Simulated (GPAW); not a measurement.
**BeSe (F-43m): refractive index against wavelength**

The refractive index of BeSe (F-43m) below the direct gap (4.70 eV on the mesh) is read from one computed spectrum, n = √(Re ε).

It takes space group F-43m (No. 216, cubic). The conventional cell has a = 5.070 Å, b = 5.070 Å, c = 5.070 Å, α = 90.00°, β = 90.00°, γ = 90.00°. Around Se on site c lie 4 Be at 2.20 Å. Be on site a is surrounded by 4 Se at 2.20 Å.

Method: GPAW 26.7.0, PBE, RPA, k-mesh 12×12×12, local fields up to 60 eV, Lorentzian half width 0.15 eV.

Launch of the response step: `OMP_NUM_THREADS=1 python df.py`. The run took 47 s, its band step included, on 1 thread of Arm Neoverse V2, on a shared host.

| wavelength (nm) | photon energy E (eV) | n |
| --- | --- | --- |
| 1064 | 1.165 | 2.4104 |
| 850 | 1.459 | 2.4276 |
| 700 | 1.771 | ? |
| 633 | 1.959 | 2.4677 |
| 532 | 2.331 | 2.5083 |
| 450 | 2.755 | 2.5685 |
| 405 | 3.061 | 2.6238 |

In the single-oscillator model n² − 1 = E₀E_d/(E₀² − E²), so 1/(n² − 1) = E₀/E_d − E²/(E₀E_d) is linear in E².

Working, on the rows shown:

| x = E² (eV²) | y = 1/(n² − 1) |
| --- | --- |
| 1.35784 | 0.207899 |
| 2.12762 | 0.204363 |
| 3.83641 | 0.196481 |
| 5.43137 | 0.18898 |
| 7.59115 | 0.178661 |
| 9.37179 | 0.169943 |

Means: x̄ = 4.9527, ȳ = 0.19105. Σ(x − x̄)(y − ȳ) = -0.2312, Σ(x − x̄)² = 48.87. Slope = -0.2312 / 48.87 = -0.004731; intercept = ȳ − slope · x̄ = 0.21449. Turned back into n, the line misses the rows shown by at most 0.0014.

Problem. What does the fit predict for the withheld row, and how well does it do?

Solution. At x = 3.1372 the line gives y = 0.19964, that is 2.4513. The run gave 2.4509, so the interpolation is off by 0.00041, 0.2 % of the range in the table.

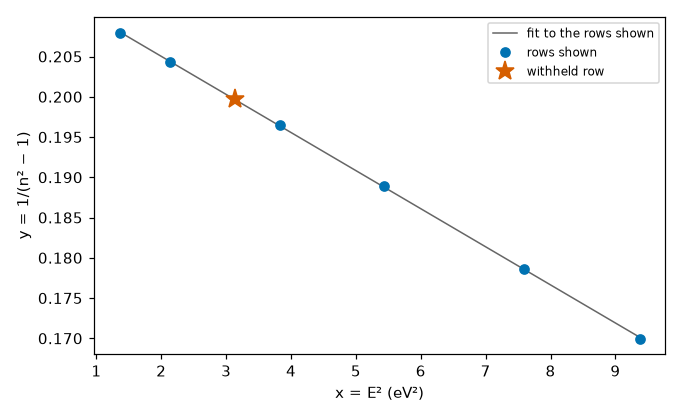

Refitted with all rows, the slope is -0.004733 and the intercept 0.21451. These give E₀ = √(intercept/−slope) = 6.73 eV and E_d = E₀/intercept = 31.4 eV; E₀ is 1.4 times the direct gap. The electronic limit at long wavelengths, without lattice vibrations, is n = √(1 + 1/intercept) = 2.379. The cell comes from an older database entry, whose edges can be off by a per cent or so. Excitons are left out; PBE gaps are as a rule too small. The values come from a sum over the points of one k-mesh and carry its error, which grows as the direct gap shrinks. Spin-orbit coupling is left out.
